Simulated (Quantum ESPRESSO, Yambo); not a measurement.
## A GW run on BaTiO3 (P4mm) in Yambo, with inputs changed

A base run on BaTiO3 (P4mm), then changed inputs.

Main program and level: Yambo 5.3.0; PBE and many-body steps on it, plane waves.

## Step 1: Starting point

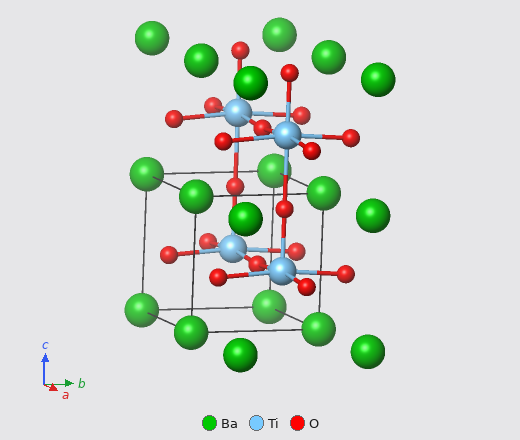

The cell as given, slightly off an axis (barium green, titanium blue, oxygen red). 2×1×2 cells are drawn. Some periodic images of atoms are drawn too.

Coordinates:

```cif
data_structure
_symmetry_space_group_name_H-M 'P4mm'
_symmetry_Int_Tables_number 99
_cell_length_a 3.9905
_cell_length_b 3.9905
_cell_length_c 4.0230
_cell_angle_alpha 90.000
_cell_angle_beta 90.000
_cell_angle_gamma 90.000
_cell_volume 64.06
loop_
_atom_site_label
_atom_site_type_symbol
_atom_site_symmetry_multiplicity
_atom_site_Wyckoff_symbol
_atom_site_fract_x
_atom_site_fract_y
_atom_site_fract_z
_atom_site_occupancy
Ba1 Ba 1 a 0.00000 0.00000 0.00000 1
Ti1 Ti 1 b 0.50000 0.50000 0.52200 1
O1 O 1 b 0.50000 0.50000 0.97900 1
O2 O 2 c 0.50000 0.00000 0.48800 1
```

The cell and positions come from the Crystallography Open Database and are kept as given unless a step says otherwise. Spin-orbit coupling is left out unless a step names it.

## Step 2: Base

This step: Yambo 5.3.0; G0W0 on PBE, plane waves, norm-conserving pseudopotentials.

G0W0 replaces the xc potential by the self-energy, built once from these orbitals. Only a window of levels is corrected, while the sums run over the empty bands that the input names.

Contents of gw2.in:

```
HF_and_locXC
gw0
dyson
ppa
em1d
rim_cut
RandQpts= 1000000
RandGvec= 1 RL
EXXRLvcs= 76 Ry
VXCRLvcs= 304 Ry
Chimod= "HARTREE"
% BndsRnXp
 1 | 129 |
%
NGsBlkXp= 10 Ry
% LongDrXp
 1 | 1 | 1 |
%
% GbndRnge
 1 | 129 |
%
DysSolver= "n"
ExtendOut
PPAPntXp= 27.21138 eV
% QPkrange
 18 | 18 | 19 | 22 |
 1 | 1 | 19 | 22 |
%
```

The run is started by

```bash
> OMP_NUM_THREADS=1 mpirun -n 4 yambo -F gw2.in -J gw2 -C gw2 > gw2.log
```

Output:

```text
 Yambo, version 5.3.0

 [02] CORE Variables Setup
 =========================

  [... cell, symmetries and grids as in the set-up ...]

  [02.05] Energies & Occupations
  ==============================

  [X] === General ===
  [X] Electronic Temperature                        :  0.000000  0.000000 [eV K]
  [X] Bosonic    Temperature                        :  0.000000  0.000000 [eV K]
  [X] Finite Temperature mode                       : no
  [X] El. density                                   :  0.62439E+24 [cm-3]
  [X] Fermi Level                                   :  10.49564 [eV]

  [X] === Gaps and Widths ===
  [X] Conduction Band Min                           :  1.851171 [eV]
  [X] Valence Band Max                              :  0.000000 [eV]
  [X] Filled Bands                                  :  20
  [X] Empty Bands                                   :   21  287
  [X] Direct Gap                                    :  2.221732 [eV]
  [X] Direct Gap localized at k                     :  1
  [X] Indirect Gap                                  :  1.851171 [eV]
  [X] Indirect Gap between kpts                     :  18   1
  [X] Last valence band width                       :  0.967689 [eV]
  [X] 1st conduction band width                     :  2.396446 [eV]

 [03] Transferred momenta grid and indexing
 ==========================================

 IBZ Q-points                                      :  18
 BZ  Q-points                                      :   64

 K/Q-points units:
 rlu = crystal or reduced units; cc = cartesian coordinates; iku = interal k-units

 Q [ 1]         [rlu]:  0.000000  0.000000  0.000000
 Q [ 2]         [rlu]:  0.000000  0.000000  0.250000
 Q [ 3]         [rlu]:  0.000000  0.000000 -0.500000
 Q [ 4]         [rlu]:  0.000000  0.250000  0.000000
 Q [ 5]         [rlu]:  0.000000  0.250000  0.250000
 Q [ 6]         [rlu]:  0.000000  0.250000 -0.500000
 Q [ 7]         [rlu]:  0.000000 -0.500000  0.000000
 Q [ 8]         [rlu]:  0.000000 -0.500000  0.250000
 Q [ 9]         [rlu]:  0.000000 -0.500000 -0.500000
 Q [10]         [rlu]:  0.250000  0.250000  0.000000
     [... 6 further rows ...]
 Q [17]         [rlu]: -0.500000 -0.500000  0.250000
 Q [18]         [rlu]: -0.500000 -0.500000 -0.500000

 [04] Coloumb potential Random Integration (RIM)
 ===============================================

  [04.01] RIM initialization
  ==========================

  * Diagonal components only detected *

  8 x (sBL volume)        :  0.071722 [a.u.]
  sBZ random points       :  1000000
  Points outside the sBZ  :   7992674
  RL volume               :  0.573772 [a.u.]
  Integrated volume       :  0.574298 [a.u.]

  [04.02] RIM integrals
  =====================

  Gamma point sphere radius             :  0.075365 [a.u.]
  Points outside the sphere             :   799811
  [Int_sBZ(q=0) 1/q^2]*(Vol_sBZ)^(-1/3) =:  7.678270
                                 should be <:  7.795600

  Summary of Coulomb integrals for non-metallic bands |Q|[au] RIM/Bare

  Q [1] 0.100000E-4 0.984949 * Q [2] 0.206618 1.046119
  Q [4] 0.208303 1.052505 * Q [5] 0.293396 1.049018
  Q [10] 0.294585 1.050977 * Q [11] 0.359821 1.035731
  Q [3] 0.413236 1.019402 * Q [7] 0.416606 1.019496
  Q [6] 0.462768 1.018035 * Q [8] 0.465029 1.017337
  Q [13] 0.465780 1.017829 * Q [12] 0.507488 1.016008
  Q [14] 0.509551 1.015385 * Q [9] 0.586792 1.011894
  Q [16] 0.589170 1.011790 * Q [15] 0.622667 1.010825
  Q [17] 0.624350 1.010447 * Q [18] 0.719643 1.008389

 [WARNING] [Xp] User bands 1-129 break level degeneracy

 [05] Dipoles
 ============

  [05.01] Setup: observables and procedures
  =========================================

  [WARNING] [x,Vnl] slows the Dipoles computation. To neglect it rename the ns.kb_pp file

 [06] Dynamic Dielectric Matrix (PPA)
 ====================================

 [WR./gw2//ndb.pp]---------------------------------------------------------------
  Brillouin Zone Q/K grids (IBZ/BZ)                :   18   64   18   64
  RL vectors                                       :   5983 [WF]
[...]
X matrix size                                    :  253
  X band range                                     :    1  129
  X e/h energy range                               : -1.000000 -1.000000 [eV]
  X Time ordering                                  : R
  X Hxc Kernel                                     : HARTREE
  X Drude frequency                                :  0.000000  0.000000
  X poles                                          :  100.0000 [o/o]
  RL vectors in the sum                            :   5983
  [r,Vnl] included                                 : yes
  Field direction                                  :  0.577350E-5  0.577350E-5  0.577350E-5
  BZ energy Double Grid                            : no
  BZ energy DbGd points                            : 0
  BZ Q point size factor                           : -1.000000
  X Optical Averaged directions                    : none

 [07] Local Exchange-Correlation + Non-Local Fock
 ================================================

 [VXC] Plane waves :   38715
 [EXS] Plane waves :   4897

 QP @ state[ 1 ] K range:  1  1
 QP @ state[ 1 ] b range:  19  22
 QP @ state[ 2 ] K range:  18  18
 QP @ state[ 2 ] b range:  19  22

 [xc] Functional : Perdew, Burke & Ernzerhof(X)+Perdew, Burke & Ernzerhof(C)
 [xc] LIBXC used to calculate xc functional
  PP Number of Atomic Species                      :  3
  NLCC RL compoments                               :   38715
  PP Number of Atomic Species                      :  3
  NLCC RL compoments                               :   38715

 [xc] E_xc :  -21.67922 [Ha]
      E_xc :  -43.35844 [Ry]

  Local XC kind (lXC) : Perdew, Burke & Ernzerhof(X)+Perdew, Burke & Ernzerhof(C)
  Non-Local XC kind (nlXC) : Hartree-Fock

  Corrections @ K [1] :  [eV]
 <19|nlXC|19> = -24.43206  0.17587E-16 <19|lXC|19> = -20.00498 -0.37763E-15
 <20|nlXC|20> = -24.43191 -0.27935E-17 <20|lXC|20> = -20.00498 -0.18882E-15
 <21|nlXC|21> = -11.39896  0.23850E-17 <21|lXC|21> = -18.77475  0.000000
 <22|nlXC|22> = -12.09061 -0.10896E-17 <22|lXC|22> = -19.06031  0.37763E-15

  Corrections @ K [18] :  [eV]
 <19|nlXC|19> = -24.90329  0.24303E-16 <19|lXC|19> = -19.96286 -0.37763E-15
 <20|nlXC|20> = -24.96123  0.24942E-17 <20|lXC|20> = -20.00654  0.18882E-15
 <21|nlXC|21> = -13.09651 -0.83928E-18 <21|lXC|21> = -21.85264  0.000000
 <22|nlXC|22> = -13.21928  0.47049E-18 <22|lXC|22> = -21.85357 -0.18882E-15

  [07.01] Hartree-Fock occupations report
  =======================================

  [Hartree-Fock] === General ===
  [Hartree-Fock] Electronic Temperature             :  0.000000  0.000000 [eV K]
  [Hartree-Fock] Bosonic    Temperature             :  0.000000  0.000000 [eV K]
  [Hartree-Fock] Finite Temperature mode            : no
  [Hartree-Fock] El. density                        :  0.62439E+24 [cm-3]
  [Hartree-Fock] Fermi Level                        :  10.49564 [eV]

  [Hartree-Fock] === Gaps and Widths ===
  [Hartree-Fock] Conduction Band Min                :  1.925171 [eV]
  [Hartree-Fock] Valence Band Max                   : -0.036277 [eV]
  [Hartree-Fock] Filled Bands                       :  20
  [Hartree-Fock] Empty Bands                        :   21  287
  [Hartree-Fock] Direct Gap                         :  2.473257 [eV]
  [Hartree-Fock] Direct Gap localized at k          :  2
  [Hartree-Fock] Indirect Gap                       :  1.961449 [eV]
  [Hartree-Fock] Indirect Gap between kpts          :  17   2
  [Hartree-Fock] Last valence band width            :  4.918411 [eV]
  [Hartree-Fock] 1st conduction band width          :  11.07858 [eV]

 [08] Dyson equation: Newton solver
 ==================================

  [08.01] G0W0 (W PPA)
  ====================

  [  GW  ] Bands range     :    1  129
  [GW/PPA] G damping       :  0.100000 [eV]

  QP @ state[ 1 ] K range:  1  1
  QP @ state[ 1 ] b range:  19  22
  QP @ state[ 2 ] K range:  18  18
  QP @ state[ 2 ] b range:  19  22

   Sc/G bands                                       :    1  129
   Sc/G damping                                     :  0.100000 ev
   Sc bands terminator                              : no
   Sx RL components                                 :   4897

   QP @ state[ 1 ] K range                          :  1  1
   QP @ state[ 1 ] b range                          :  19  22
   QP @ state[ 2 ] K range                          :  18  18
   QP @ state[ 2 ] b range                          :  19  22
   GF energies kind                                 : Perdew, Burke & Ernzerhof(X)+Perdew, Burke & Ernzerhof(C)
   GF WF`s kind                                     : Perdew, Burke & Ernzerhof(X)+Perdew, Burke & Ernzerhof(C)
   Xs energies kind                                 : Perdew, Burke & Ernzerhof(X)+Perdew, Burke & Ernzerhof(C)
   Xs WF`s kind                                     : Perdew, Burke & Ernzerhof(X)+Perdew, Burke & Ernzerhof(C)

 [11] Game Over & Game summary
```

Wall time 4.1 min (4 MPI ranks of Arm Neoverse V2, shared host); peak memory 2.1 GiB; 16 min of CPU time.

Numbers from this step:

```yaml
g0w0_gap_on_the_points_computed: 3.334 eV
starting_gap_on_the_mesh: 1.851 eV
k_of_the_valence_top: -0.5, -0.5, -0.5
k_of_the_conduction_bottom: 0, 0, 0
least_direct_g0w0_gap_on_the_computed_points: 3.717 eV
z_at_the_valence_top: 0.7641
z_at_the_conduction_bottom: 0.7786
```

The gap on the mesh goes from 1.85 eV to 3.33 eV, a correction of +1.48 eV.

## Step 3: Fewer bands in the self-energy

gw6.in, as its differences from gw2.in of step 2:

```diff
@@ -19,3 +19,3 @@
 % GbndRnge
- 1 | 129 |
+ 1 | 40 |
 %
```

The run is started by

```bash
> OMP_NUM_THREADS=1 mpirun -n 4 yambo -F gw6.in -J gw6,gw2_W -C gw6 > gw6.log
```

Output:

```text
 Yambo, version 5.3.0

 [02] CORE Variables Setup
 =========================

  [... cell, symmetries and grids as in the set-up ...]

  [02.05] Energies & Occupations
  ==============================

  [X] === General ===
  [X] Electronic Temperature                        :  0.000000  0.000000 [eV K]
  [X] Bosonic    Temperature                        :  0.000000  0.000000 [eV K]
  [X] Finite Temperature mode                       : no
  [X] El. density                                   :  0.62439E+24 [cm-3]
  [X] Fermi Level                                   :  10.49564 [eV]

  [X] === Gaps and Widths ===
  [X] Conduction Band Min                           :  1.851171 [eV]
  [X] Valence Band Max                              :  0.000000 [eV]
  [X] Filled Bands                                  :  20
  [X] Empty Bands                                   :   21  287
  [X] Direct Gap                                    :  2.221732 [eV]
  [X] Direct Gap localized at k                     :  1
  [X] Indirect Gap                                  :  1.851171 [eV]
  [X] Indirect Gap between kpts                     :  18   1
  [X] Last valence band width                       :  0.967689 [eV]
  [X] 1st conduction band width                     :  2.396446 [eV]

 [03] Transferred momenta grid and indexing
 ==========================================

 IBZ Q-points                                      :  18
 BZ  Q-points                                      :   64

 K/Q-points units:
 rlu = crystal or reduced units; cc = cartesian coordinates; iku = interal k-units

 Q [ 1]         [rlu]:  0.000000  0.000000  0.000000
 Q [ 2]         [rlu]:  0.000000  0.000000  0.250000
 Q [ 3]         [rlu]:  0.000000  0.000000 -0.500000
[...]
Q [ 8]         [rlu]:  0.000000 -0.500000  0.250000
 Q [ 9]         [rlu]:  0.000000 -0.500000 -0.500000
 Q [10]         [rlu]:  0.250000  0.250000  0.000000
     [... 6 further rows ...]
 Q [17]         [rlu]: -0.500000 -0.500000  0.250000
 Q [18]         [rlu]: -0.500000 -0.500000 -0.500000

 [04] Coloumb potential Random Integration (RIM)
 ===============================================

 Summary of Coulomb integrals for non-metallic bands |Q|[au] RIM/Bare

 Q [1] 0.100000E-4 0.984949 * Q [2] 0.206618 1.046119
 Q [4] 0.208303 1.052505 * Q [5] 0.293396 1.049018
 Q [10] 0.294585 1.050977 * Q [11] 0.359821 1.035731
[...]
Q [16] 0.589170 1.011790 * Q [15] 0.622667 1.010825
 Q [17] 0.624350 1.010447 * Q [18] 0.719643 1.008389

 [WARNING] [Xp] User bands 1-129 break level degeneracy

 [05] Dipoles
 ============

  [05.01] Setup: observables and procedures
  =========================================

 [06] Dynamic Dielectric Matrix (PPA)
 ====================================

   Sc/G bands                                       :    1   40
   Sc/G damping                                     :  0.100000 ev
   Sc bands terminator                              : no
   Sx RL components                                 :   4897

   QP @ state[ 1 ] K range                          :  1  1
   QP @ state[ 1 ] b range                          :  19  22
   QP @ state[ 2 ] K range                          :  18  18
   QP @ state[ 2 ] b range                          :  19  22
   GF energies kind                                 : Perdew, Burke & Ernzerhof(X)+Perdew, Burke & Ernzerhof(C)
   GF WF`s kind                                     : Perdew, Burke & Ernzerhof(X)+Perdew, Burke & Ernzerhof(C)
   Xs energies kind                                 : Perdew, Burke & Ernzerhof(X)+Perdew, Burke & Ernzerhof(C)
   Xs WF`s kind                                     : Perdew, Burke & Ernzerhof(X)+Perdew, Burke & Ernzerhof(C)

 [11] Game Over & Game summary
```

Elapsed: 14 s, on 4 MPI ranks; peak memory 2.1 GiB.

This step gave:

| Property | Result |
| --- | --- |
| G0W0 gap on the points computed | 3.289 eV |
| starting gap on the mesh | 1.851 eV |
| k of the valence top | -0.5, -0.5, -0.5 |
| k of the conduction bottom | 0, 0, 0 |
| least direct G0W0 gap on the computed points | 3.661 eV |
| Z at the valence top | 0.7717 |
| Z at the conduction bottom | 0.7861 |

## Step 4: Core charge in Vxc

gw7.in, as its differences from gw6.in of step 3:

```diff
@@ -19,3 +19,3 @@
 % GbndRnge
- 1 | 40 |
+ 1 | 129 |
 %
@@ -28 +28,2 @@
 %
+UseNLCC
```

The run is started by

```bash
> OMP_NUM_THREADS=1 mpirun -n 4 yambo -F gw7.in -J gw7,gw2_W -C gw7 > gw7.log
```

Output:

```text
 Yambo, version 5.3.0

 [02] CORE Variables Setup
 =========================

  [... cell, symmetries and grids as in the set-up ...]

  [02.05] Energies & Occupations
  ==============================

  [X] === General ===
  [X] Electronic Temperature                        :  0.000000  0.000000 [eV K]
  [X] Bosonic    Temperature                        :  0.000000  0.000000 [eV K]
  [X] Finite Temperature mode                       : no
  [X] El. density                                   :  0.62439E+24 [cm-3]
[...]
QP @ state[ 1 ] b range                          :  19  22
   QP @ state[ 2 ] K range                          :  18  18
   QP @ state[ 2 ] b range                          :  19  22
   GF energies kind                                 : Perdew, Burke & Ernzerhof(X)+Perdew, Burke & Ernzerhof(C)
   GF WF`s kind                                     : Perdew, Burke & Ernzerhof(X)+Perdew, Burke & Ernzerhof(C)
   Xs energies kind                                 : Perdew, Burke & Ernzerhof(X)+Perdew, Burke & Ernzerhof(C)
   Xs WF`s kind                                     : Perdew, Burke & Ernzerhof(X)+Perdew, Burke & Ernzerhof(C)

 [11] Game Over & Game summary
```

Elapsed: 36 s, on 4 MPI ranks; peak memory 2.1 GiB; 2.4 min of CPU time.

This step gave:

- G0W0 gap on the points computed: 3.256 eV
- starting gap on the mesh: 1.851 eV
- k of the valence top: -0.5, -0.5, -0.5
- k of the conduction bottom: 0, 0, 0
- least direct G0W0 gap on the computed points: 3.611 eV

Against G0W0 in Yambo (4×4×4 mesh, 129 bands, screening to 136.1 eV, Godby-Needs plasmon pole), the gap moves by −0.078 eV.

(Continued in part 2 of 2.)

[Paths, hosts, dates, memory and timing lines, banners, echoed tables and standing remarks are left out of the program output.]

[Logs are printed without paths, hosts, clocks, repeated set-up lines and the standing remarks that a program may print on its own settings, such as how far it seeks lower states.]

[Runs of the session that timed out or met a known fault of the program may be left out.]

[Hosts, paths, dates, database ids (printed as entryN), source tags and the programs' standing remarks are cut or masked in the printed files.]

[This study's Quantum ESPRESSO runs used version 7.5.]
